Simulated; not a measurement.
# YN (Fm-3m): converging a phonon calculation

Wanted: convergence of the phonons of YN (Fm-3m) against cost.

Method: DFT PBEsol, scalar-relativistic, plane waves, PAW.

## 1. The structure

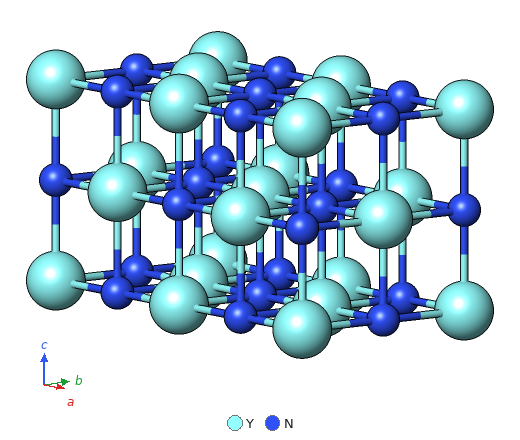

The cell as given, from a free direction (yttrium teal, nitrogen blue). 2×1×1 cells are drawn. This picture shows the conventional cell, with its axes. Some periodic images of atoms are drawn too.

## 2. Relaxing to small forces for the phonons

Phonons need a cell at rest on their own settings, so the relaxation is repeated with tight tolerances on forces and stress on the k mesh and occupations of the first response run.

Contents of input.yaml:

```yaml
crystal:
  lattice:
    - [0.0, 2.4281564098, 2.4281564098]
    - [2.4281564098, 0.0, 2.4281564098]
    - [2.4281564098, 2.4281564098, 0.0]
  atoms:
    - { symbol: "Y", position: [0.0, 0.0, 0.0] }
    - { symbol: "N", position: [0.5, 0.5, 0.5] }
kpoints:
  mp_grid: { grid: [12, 12, 12] }
hamiltonian:
  xc: pbesol
scf:
  occupations: { method: gaussian, width: 0.01 }
output:
  forces: true
  stress: true
  eigenvalues: true
relax:
  adjacent_minimum: "off"
  f_tol: 0.001
  max_steps: 60
  cell: { stress_tol: 0.01 }
```

Launch:

```console
$ dft run input.yaml --threads 4 --pin off --max-ram 7168MiB --backend cpu --events-out ev --progress --plain --runs-dir out
```

Numbers of over 12 decimals in the logs are rounded to 6 here.

The log of the run:

```text
Engine: dft, aarch64-unknown-linux-gnu
Pseudopotentials: kind: paw
Pseudopotential: Y, paw, valence charge 11, recommended cutoff 420 eV (normal), Y.paw
Pseudopotential: N, paw, valence charge 5, recommended cutoff 420 eV (normal), N.paw
Functional definition: PBEsol
  exchange = pbesol_x
  correlation = pbesol_c
Crystal: 2 atoms, lattice volume = 28.633 Å³
[...]
--- Relaxed structure (1 steps of the walk, 1 accepted, 1 SCFs on fresh bases) ---
  F+E_penalty+E_count = -4177.24160594 eV   max|allowed force component| = 4.404e-29 eV/Å   (the final SCF, on the basis selected at the relaxed cell)
  cell:  # Å, volume = 28.6325 Å³
    - [0.0, 2.4281564098, 2.4281564098]
    - [2.4281564098, 0.0, 2.4281564098]
    - [2.4281564098, 2.4281564098, 0.0]
  atoms:
    - { symbol: Y, position: [0.0, 0.0, 0.0] }
    - { symbol: N, position: [0.500000, 0.500000, 0.500000] }
[key lines of the parts left out:]
SCF converged after 8 iterations
Free energy (F): -4177.241606 eV
Fermi energy:    12.139419 eV
P = ⅓ Tr σ = -0.0022 GPa (-0.022 kbar)
```

It took 1.2 s on 4 threads of Arm Neoverse V1, shared host; peak memory 0.32 GiB; 3.8 s of CPU time.

Little changed from the start: no atom moved by 0.005 Å and no cell edge by 0.1 %.

Numbers from this step:

```
pressure           : -0.002205 GPa
volume per atom    : 14.32 Å³
gap on the k-mesh  : 0.07552 eV
direct gap on mesh : 0.4496 eV
```

The forces vanish by symmetry and the pressure is -0.002 GPa, within the tolerances set. The cell now holds 14.32 Å³/atom.

## 3. The dispersion

Stability and thermal properties need the whole zone. Linear response on a 4×4×4 q mesh gives force constants as far as a supercell of that size would.

input.yaml, the sections that differ from step 2:

```yaml
output:
  eigenvalues: true
phonons:
  method: dfpt
  qmesh: [4, 4, 4]
  temperatures: { t_max: 1000, t_step: 50 }
  qpath:
    path:
      - [[0.0, 0.0, 0.0], [0.5, 0.0, 0.5], [0.625, 0.25, 0.625]]
      - [[0.375, 0.375, 0.75], [0.0, 0.0, 0.0], [0.5, 0.5, 0.5], [0.5, 0.25, 0.75], [0.5, 0.0, 0.5]]
    npoints: 10
# crystal, kpoints, hamiltonian, scf: as in step 2
# relax: removed
```

The log of the run:

```text
[...]
Crystal: 2 atoms, lattice volume = 28.633 Å³
Basis set: ecut = 420 eV, 537 PW (Γ), exchange–correlation on 48×48×48 points (8 copies of the dense FFT grid, shifted against one another)
Bands: 12, of which v1, the nominal top of the filled ones, is band 8 counted from 1 (7 counted from 0)
Symmetry: 48 space group operations
k-points: 72 of 1728
[...]
SCF iter   1: F=—  HF=-4177.255907 eV  |F-HF|=—  |Δ(HF+E_count)|=         —  Δρ=1.44e-2  dr2=6.92e-2  ethr=1.77e-3  ⟨swp⟩=6.0  Hψ=4648  notcnv=0
[...]
SCF iter   7: F=-4177.241606 eV  HF=-4177.241606 eV  |F-HF|=1.82e-12  |Δ(HF+E_count)|=  2.46e-11  Δρ=7.47e-8  dr2=4.27e-13  ethr=1.00e-12  ⟨swp⟩=5.2  Hψ=3356  notcnv=0
SCF 1 converged in 7 iterations: F = -4177.241606 eV  dr2 = 4.27e-13
[...]
SCF iter   8: F=-4177.241606 eV  HF=-4177.241606 eV  |F-HF|=0.00e0  |Δ(HF+E_count)|=  9.09e-13  Δρ=1.55e-9  dr2=7.29e-16  ethr=1.00e-12  ⟨swp⟩=1.0  Hψ=2016  notcnv=0
SCF 2 converged in 8 iterations: F = -4177.241606 eV  dr2 = 7.29e-16
k-points: 163 of 1728 (irreducible under 8 space group operations, time reversal used)
[...]
SCF iter   3: F=-4177.241606 eV  HF=-4177.241606 eV  |F-HF|=6.37e-12  |Δ(HF+E_count)|=  1.91e-11  Δρ=1.71e-7  dr2=8.04e-12  ethr=1.00e-12  ⟨swp⟩=1.0  Hψ=4739  notcnv=0
SCF 3 converged in 3 iterations: F = -4177.241606 eV  dr2 = 8.04e-12
NSCF: frozen V_eff on 150 k-points
DFPT response loops at Γ: preconditioner auto → none (the input reference at scf.mixing.eps_inf says where Resta's filter doesn't serve); β = 0.50; Broyden in place of MSR1
── the response to a field inside a basis, on 14×14×14 k-points: an SCF that follows is theirs, and a resumed run solves both again ──
Bands: 9, of which v1, the nominal top of the filled ones, is band 8 counted from 1 (7 counted from 0)
k-points: 280
[...]
Eigensolver: Dense (280 Hₖ)
SCF iter   1: F=—  HF=-4177.242707 eV  |F-HF|=—  |Δ(HF+E_count)|=         —  Δρ=2.51e-4  dr2=3.51e-6  ethr=1.00e-1
[...]
SCF iter   4: F=-4177.242710 eV  HF=-4177.242710 eV  |F-HF|=3.31e-9  |Δ(HF+E_count)|=   2.60e-7  Δρ=7.11e-6  dr2=4.23e-9  ethr=5.54e-9
SCF 1 converged in 4 iterations: F = -4177.242710 eV  dr2 = 4.23e-9
[...]
DFPT response loops at q = (0, 0, 0.25) (fractional): preconditioner auto → Resta (q_TF=auto, 2.476 Å⁻¹)  ε∞=28.2 (no band partly filled); β = 1.00, the filter's whole step (`scf.mixing.beta` (0.50) is not read by the response loops at its default; to damp them type it under 1.00, their step now; it binds the ground state too); Broyden in place of MSR1
[...]
SCF converged after 7 iterations
Free energy (F): -4177.241606 eV
[...]
Internal energy: -4177.241606 eV  (E = F + TS)
E sigma→0 (E₀):  -4177.241606 eV
Fermi energy:    12.139419 eV
[...]
--- Band table (eV; the first three rows and the last of 72) ---
  k-point 0: bands = [... 4 lower, -0.7896, 12.1017, 12.1017, 12.1017, 15.2296, 15.2296, 15.2296, 16.3730]
  k-point 1: bands = [... 4 lower, -0.6580, 11.6374, 11.8470, 11.8470, 15.2886, 15.4086, 15.4086, 16.7892]
  k-point 2: bands = [... 4 lower, -0.3078, 10.6564, 11.2820, 11.2820, 15.4312, 15.8938, 15.8938, 17.7483]
  k-point 71: bands = [... 4 lower, 0.1644, 9.8926, 10.5532, 10.5532, 16.1191, 16.1191, 19.6155, 20.2292]
--- Phonons (Γ-DFPT): 2 representative perturbations + reference (Σ response iterations 6) ---
  ASR residual: 2.210e-5 → 0.000e0 eV/Å²; symmetrization residual: 4.923e-7 eV/Å²
  ASR residual per site (eV/Å²): 1.66e-5 2.21e-5
  Γ frequencies (cm⁻¹): 0.00 0.00 0.00 168.16 168.16 168.16
  Unit cell's response to a homogeneous field: 3 representative field directions (Σ response iterations 12)
  ε∞ (high-frequency dielectric tensor):
       15.096325     0.000000    -0.000000
        0.000000    15.096325     0.000000
       -0.000000     0.000000    15.096325
  ε⁰ (static dielectric tensor): not given — the deck does not say what the cell's rigid motions are, and on a molecule in a box or a wire the rigid rotations would enter the sum over the modes at Γ. For a crystal or a slab, whose only rigid motions are the translations, set phonons.rigid_motions: translations.
  Born effective charges Z* (e; rows j = field, columns β = displacement):
    site 0:
         4.75965   -0.00000    0.00000
         0.00000    4.75965   -0.00000
        -0.00000    0.00000    4.75965
    site 1:
        -4.75965    0.00000   -0.00000
        -0.00000   -4.75965    0.00000
         0.00000   -0.00000   -4.75965
  Z* charge neutrality: 1.938e-3 e pre-enforcement
  solved inside a basis spanned on the 12×12×12 k-mesh, on 14×14×14 k-points transformed towards the longest dipole: ε∞ is read to err by 5.3e-2, Z* by 1.9e-2 e; Z* is corrected for what the basis lacks
  optical modes at Γ without the LO–TO term, one row a degenerate level:
      ω (cm⁻¹)  modes    IR ((D/Å)²/amu)
        168.16      3           129.5766
  optical modes at Γ + LO–TO along q̂ = [1.0000, 0.0000, 0.0000]:
      ω (cm⁻¹)  modes    IR ((D/Å)²/amu)
        168.16      2            86.3844
        491.33      1            43.1922
  optical modes at Γ + LO–TO along q̂ = [0.0000, 1.0000, 0.0000]:
      ω (cm⁻¹)  modes    IR ((D/Å)²/amu)
        168.16      2            86.3844
        491.33      1            43.1922
  optical modes at Γ + LO–TO along q̂ = [0.0000, 0.0000, 1.0000]:
      ω (cm⁻¹)  modes    IR ((D/Å)²/amu)
        168.16      2            86.3844
        491.33      1            43.1922
--- Phonons (arbitrary-q DFPT): 8 irreducible q on the 4×4×4 mesh ---
  q = [0.0000, 0.0000, 0.0000] (star 1, of the zone-centre solve; hermiticity 7.82e-7, symmetrization 3.27e-13): -0.00 0.00 0.00 168.16 168.16 168.16
  q = [0.0000, 0.0000, 0.2500] (star 8, 2 solved perturbations on 936 of 1728 k-point pairs; hermiticity 1.14e-7, symmetrization 3.71e-14): 106.56 106.56 208.18 317.88 317.88 553.06
[...]
q = [0.0000, 0.2500, 0.2500] (star 6, 4 solved perturbations in 1608 linear systems a pass and spin channel, the states on 510 of 1728 k-point pairs; hermiticity 3.75e-8, symmetrization 1.63e-14): 125.72 125.72 195.64 270.47 270.47 526.39
[...]
sum rule: each row above includes the acoustic sum rule's correction from the zone centre's row sums; it moved no ω² by more than (0.65 cm⁻¹)²
  mesh force constants: q→R imaginary residual 1.68e-18; ASR residual 2.210e-5 → 0.000e0 eV/Å²; symmetrization residual 8.882e-15 eV/Å²
  interpolated dispersion: 63 rows × 6 modes
  density of states and harmonic sums: on the 24×24×24 q-mesh, interpolated from the force constants of a 4×4×4 supercell (with the dipole–dipole term)
  largest difference from the sums on the solved wave vectors: F 7.41e-3 eV, S 1.15e-5 and C_V 3.97e-6 eV/K
  zero-point energy: 0.108687 eV/cell   skipped modes (ω ≤ 0): 3   left out of the sums: 3.62e-5 of the cell's modes: C_V's classical limit lies that fraction below 3 k_B per atom; for a crystal, a wire or a layer, F and S can be off by more, and a phonons.interpolated_qmesh denser along its periods is the remedy for the sampling
```

Run time: 1.9 min. Hardware: 4 threads; peak memory 1.7 GiB; 7.5 min of CPU time.

Numbers from this step:

```yaml
sum_rule_residual_before_enforcement: 2.21e-5 eV/Å²
lowest_frequency_on_the_path: 0 cm⁻¹
point_group: m-3m
highest_frequency_on_the_path_or_at_a_solved_wavevector: 563.6 cm⁻¹
mean_frequency: 292.2 cm⁻¹
debye_temperature_second_moment: 594 K
logarithmic_mean_frequency: 262.1 cm⁻¹
highest_optical_mode_at_the_zone_centre_no_lo_to_term: 168.2 cm⁻¹
lowest_optical_zone_centre_mode: 168.2 cm⁻¹
lowest_mode_on_the_q_mesh_acoustic_modes_at_gamma_apart: 106.6 cm⁻¹
zero_point_energy_per_atom: 54.34 meV
heat_capacity_at_300_k: 20.86 J/(mol atoms K)
vibrational_entropy_at_300_k: 21.47 J/(mol atoms K)
```

Frequencies (cm⁻¹) solved at each irreducible wavevector; negative means imaginary. Frequencies by wavevector, by row:

```
q in reciprocal lattice units  star  mode 1  mode 2  mode 3  mode 4  mode 5  mode 6
                        0 0 0     1       0       0       0   168.2   168.2   168.2
                     0 0 0.25     8   106.6   106.6   208.2   317.9   317.9   553.1
                     0 0 -0.5     4   141.3   141.3   307.2   381.2   381.2   557.1
                  0 0.25 0.25     6   125.7   125.7   195.6   270.5   270.5   526.4
                  0 0.25 -0.5    24   157.1   181.9   254.3   344.2   395.3   493.2
                 0 0.25 -0.25    12   139.1   176.8   253.9   360.9   380.8   531.5
                  0 -0.5 -0.5     3   148.9   148.9   233.6   253.9   253.9   442.2
              0.25 -0.5 -0.25     6     207   209.7   209.7   396.7   396.7   435.8
```

Interpolated from a 4×4×4 q mesh, with the LO-TO term (at Γ the limit along the path; where Γ stands inside the path, tables give the limit on arrival). Phonon branches along the path, in cm⁻¹:

```
    point  branch 1  branch 2  branch 3  branch 4  branch 5  branch 6
        Γ         0         0         0       168       168       491
        X       149       149       234       254       254       442
        U       163       220       228       340       421       441
jump to K       163       220       228       340       421       441
        Γ         0         0         0       168       168       491
        L       141       141       307       381       381       557
        W       207       210       210       397       397       436
        X       149       149       234       254       254       442
```

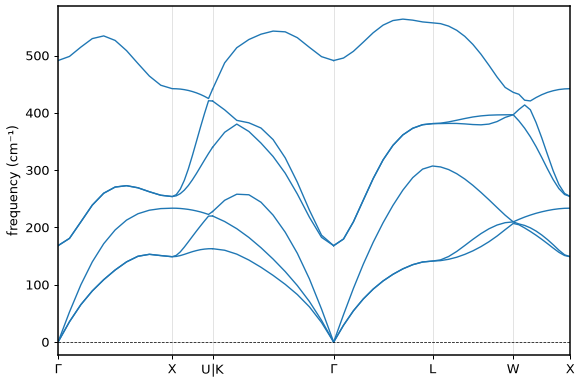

Phonon branches along the path.

Symmetry leaves 8 wavevectors to solve. The lowest mode among them, the acoustic zeros apart, lies at q = (0, 0, 0.25) and is real, 107 cm⁻¹.

## 4. Another q mesh, q mesh 2×2×2

The q mesh is changed to 2×2×2, to see how far the force constants must reach.

Edit input.yaml of step 3 so:

```diff
@@ -18,3 +18,3 @@
   method: dfpt
-  qmesh: [4, 4, 4]
+  qmesh: [2, 2, 2]
   temperatures: { t_max: 1000, t_step: 50 }
```

The log of the run:

```text
[...]
Crystal: 2 atoms, lattice volume = 28.633 Å³
Basis set: ecut = 420 eV, 537 PW (Γ), exchange–correlation on 48×48×48 points (8 copies of the dense FFT grid, shifted against one another)
Bands: 12, of which v1, the nominal top of the filled ones, is band 8 counted from 1 (7 counted from 0)
Symmetry: 48 space group operations
k-points: 72 of 1728
[...]
SCF iter   1: F=—  HF=-4177.255907 eV  |F-HF|=—  |Δ(HF+E_count)|=         —  Δρ=1.44e-2  dr2=6.92e-2  ethr=1.77e-3  ⟨swp⟩=6.0  Hψ=4648  notcnv=0
[...]
SCF iter   7: F=-4177.241606 eV  HF=-4177.241606 eV  |F-HF|=1.82e-12  |Δ(HF+E_count)|=  2.46e-11  Δρ=7.47e-8  dr2=4.27e-13  ethr=1.00e-12  ⟨swp⟩=5.2  Hψ=3356  notcnv=0
SCF 1 converged in 7 iterations: F = -4177.241606 eV  dr2 = 4.27e-13
[...]
SCF iter   8: F=-4177.241606 eV  HF=-4177.241606 eV  |F-HF|=0.00e0  |Δ(HF+E_count)|=  9.09e-13  Δρ=1.55e-9  dr2=7.29e-16  ethr=1.00e-12  ⟨swp⟩=1.0  Hψ=2016  notcnv=0
SCF 2 converged in 8 iterations: F = -4177.241606 eV  dr2 = 7.29e-16
k-points: 163 of 1728 (irreducible under 8 space group operations, time reversal used)
[...]
SCF iter   3: F=-4177.241606 eV  HF=-4177.241606 eV  |F-HF|=6.37e-12  |Δ(HF+E_count)|=  1.91e-11  Δρ=1.71e-7  dr2=8.04e-12  ethr=1.00e-12  ⟨swp⟩=1.0  Hψ=4739  notcnv=0
SCF 3 converged in 3 iterations: F = -4177.241606 eV  dr2 = 8.04e-12
[...]
Bands: 9, of which v1, the nominal top of the filled ones, is band 8 counted from 1 (7 counted from 0)
k-points: 280
[...]
Eigensolver: Dense (280 Hₖ)
SCF iter   1: F=—  HF=-4177.242707 eV  |F-HF|=—  |Δ(HF+E_count)|=         —  Δρ=2.51e-4  dr2=3.51e-6  ethr=1.00e-1
[...]
SCF iter   4: F=-4177.242710 eV  HF=-4177.242710 eV  |F-HF|=3.31e-9  |Δ(HF+E_count)|=   2.60e-7  Δρ=7.11e-6  dr2=4.23e-9  ethr=5.54e-9
SCF 1 converged in 4 iterations: F = -4177.242710 eV  dr2 = 4.23e-9
[...]
SCF converged after 7 iterations
Free energy (F): -4177.241606 eV
[...]
Internal energy: -4177.241606 eV  (E = F + TS)
E sigma→0 (E₀):  -4177.241606 eV
Fermi energy:    12.139419 eV
[...]
--- Band table (eV; the first three rows and the last of 72) ---
  k-point 0: bands = [... 4 lower, -0.7896, 12.1017, 12.1017, 12.1017, 15.2296, 15.2296, 15.2296, 16.3730]
  k-point 1: bands = [... 4 lower, -0.6580, 11.6374, 11.8470, 11.8470, 15.2886, 15.4086, 15.4086, 16.7892]
  k-point 2: bands = [... 4 lower, -0.3078, 10.6564, 11.2820, 11.2820, 15.4312, 15.8938, 15.8938, 17.7483]
  k-point 71: bands = [... 4 lower, 0.1644, 9.8926, 10.5532, 10.5532, 16.1191, 16.1191, 19.6155, 20.2292]
[...]
ASR residual: 2.210e-5 → 0.000e0 eV/Å²; symmetrization residual: 4.923e-7 eV/Å²
  ASR residual per site (eV/Å²): 1.66e-5 2.21e-5
  Γ frequencies (cm⁻¹): 0.00 0.00 0.00 168.16 168.16 168.16
[...]
ε∞ (high-frequency dielectric tensor):
       15.096325     0.000000    -0.000000
        0.000000    15.096325     0.000000
       -0.000000     0.000000    15.096325
[...]
Born effective charges Z* (e; rows j = field, columns β = displacement):
    site 0:
         4.75965   -0.00000    0.00000
         0.00000    4.75965   -0.00000
        -0.00000    0.00000    4.75965
    site 1:
        -4.75965    0.00000   -0.00000
        -0.00000   -4.75965    0.00000
         0.00000   -0.00000   -4.75965
  Z* charge neutrality: 1.938e-3 e pre-enforcement
[...]
optical modes at Γ without the LO–TO term, one row a degenerate level:
      ω (cm⁻¹)  modes    IR ((D/Å)²/amu)
        168.16      3           129.5766
  optical modes at Γ + LO–TO along q̂ = [1.0000, 0.0000, 0.0000]:
      ω (cm⁻¹)  modes    IR ((D/Å)²/amu)
        168.16      2            86.3844
        491.33      1            43.1922
  optical modes at Γ + LO–TO along q̂ = [0.0000, 1.0000, 0.0000]:
      ω (cm⁻¹)  modes    IR ((D/Å)²/amu)
        168.16      2            86.3844
        491.33      1            43.1922
  optical modes at Γ + LO–TO along q̂ = [0.0000, 0.0000, 1.0000]:
      ω (cm⁻¹)  modes    IR ((D/Å)²/amu)
        168.16      2            86.3844
        491.33      1            43.1922
--- Phonons (arbitrary-q DFPT): 3 irreducible q on the 2×2×2 mesh ---
[...]
interpolated dispersion: 63 rows × 6 modes
[...]
```

Run time: 29 s. Hardware: 4 threads; peak memory 0.81 GiB; 1.8 min of CPU time.

This step gave:

- highest frequency on the path or at a solved wavevector: 557.1 cm⁻¹
- mean frequency: 281.2 cm⁻¹
- Debye temperature (second moment): 569 K
- logarithmic mean frequency: 254.1 cm⁻¹
- lowest mode on the q mesh (acoustic modes at Γ apart): 141.3 cm⁻¹
- zero-point energy per atom: 52.29 meV
- heat capacity at 300 K: 21.13 J/(mol atoms K)
- vibrational entropy at 300 K: 22.08 J/(mol atoms K)

Frequencies (cm⁻¹) solved at each irreducible wavevector; negative means imaginary. Frequencies by wavevector, by row:

```
q in reciprocal lattice units  star  mode 1  mode 2  mode 3  mode 4  mode 5  mode 6
                        0 0 0     1       0       0       0   168.2   168.2   168.2
                     0 0 -0.5     4   141.3   141.3   307.2   381.2   381.2   557.1
                  0 -0.5 -0.5     3   148.9   148.9   233.6   253.9   253.9   442.2
```

Interpolated from a 2×2×2 q mesh, rough between the solved points, with the LO-TO term (at Γ the limit along the path; where Γ stands inside the path, tables give the limit on arrival). Phonon branches along the path, in cm⁻¹:

```
    point  branch 1  branch 2  branch 3  branch 4  branch 5  branch 6
        Γ         0         0         0       168       168       491
        X       149       149       234       254       254       442
        U       151       211       226       300       373       433
jump to K       151       211       226       300       373       433
        Γ         0         0         0       168       168       491
        L       141       141       307       381       381       557
        W       180       210       210       320       397       397
        X       149       149       234       254       254       442
```

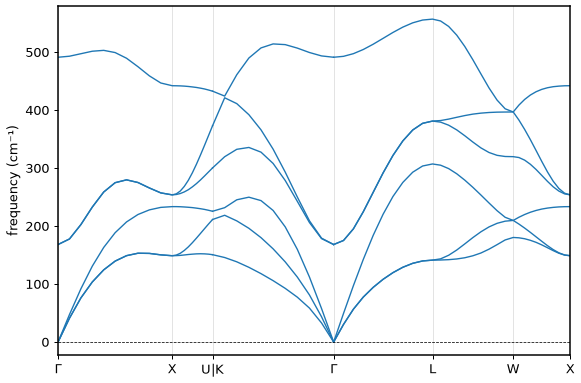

Phonon branches along the path.

The mean frequency is 281.2 cm⁻¹, -11.0 cm⁻¹ against the base run.

The highest branch reaches 557 cm⁻¹ on this path, at L. No branch goes imaginary on this path.

## 5. Another q mesh, q mesh 3×3×3

The q mesh is changed to 3×3×3, to see how far the force constants must reach.

Edit input.yaml of step 4 so:

```diff
@@ -18,3 +18,3 @@
   method: dfpt
-  qmesh: [2, 2, 2]
+  qmesh: [3, 3, 3]
   temperatures: { t_max: 1000, t_step: 50 }
```

The log of the run:

```text
[...]
Crystal: 2 atoms, lattice volume = 28.633 Å³
Basis set: ecut = 420 eV, 537 PW (Γ), exchange–correlation on 48×48×48 points (8 copies of the dense FFT grid, shifted against one another)
Bands: 12, of which v1, the nominal top of the filled ones, is band 8 counted from 1 (7 counted from 0)
Symmetry: 48 space group operations
k-points: 72 of 1728
[...]
optical modes at Γ + LO–TO along q̂ = [0.0000, 1.0000, 0.0000]:
      ω (cm⁻¹)  modes    IR ((D/Å)²/amu)
        168.16      2            86.3844
        491.33      1            43.1922
  optical modes at Γ + LO–TO along q̂ = [0.0000, 0.0000, 1.0000]:
      ω (cm⁻¹)  modes    IR ((D/Å)²/amu)
        168.16      2            86.3844
        491.33      1            43.1922
--- Phonons (arbitrary-q DFPT): 4 irreducible q on the 3×3×3 mesh ---
[...]
interpolated dispersion: 63 rows × 6 modes
[...]
[key lines of the parts left out:]
SCF converged after 7 iterations
Free energy (F): -4177.241606 eV
Fermi energy:    12.139419 eV
```

Run time: 59 s. Hardware: 4 threads; peak memory 1.1 GiB; 3.8 min of CPU time.

Frequencies (cm⁻¹) solved at each irreducible wavevector; negative means imaginary. Frequencies by wavevector, by row:

```
q in reciprocal lattice units  star  mode 1  mode 2  mode 3  mode 4  mode 5  mode 6
                        0 0 0     1       0       0       0   168.2   168.2   168.2
                   0 0 0.3333     8   125.9   125.9   259.9     353     353     558
              0 0.3333 0.3333     6   149.5   149.5   219.7   279.5   279.5   496.4
             0 0.3333 -0.3333    12   158.2   210.9   246.8   366.1   402.5   483.8
```

The mean frequency is 290.9 cm⁻¹, -1.3 cm⁻¹ against the base run.

[end of part 1 of 4]

[Logs are printed without paths, hosts, clocks, repeated set-up lines and the standing remarks that a program may print on its own settings, such as how far it seeks lower states.]

[Hosts, paths, dates, database ids (printed as entryN), source tags and the programs' standing remarks are cut or masked in the printed files.]
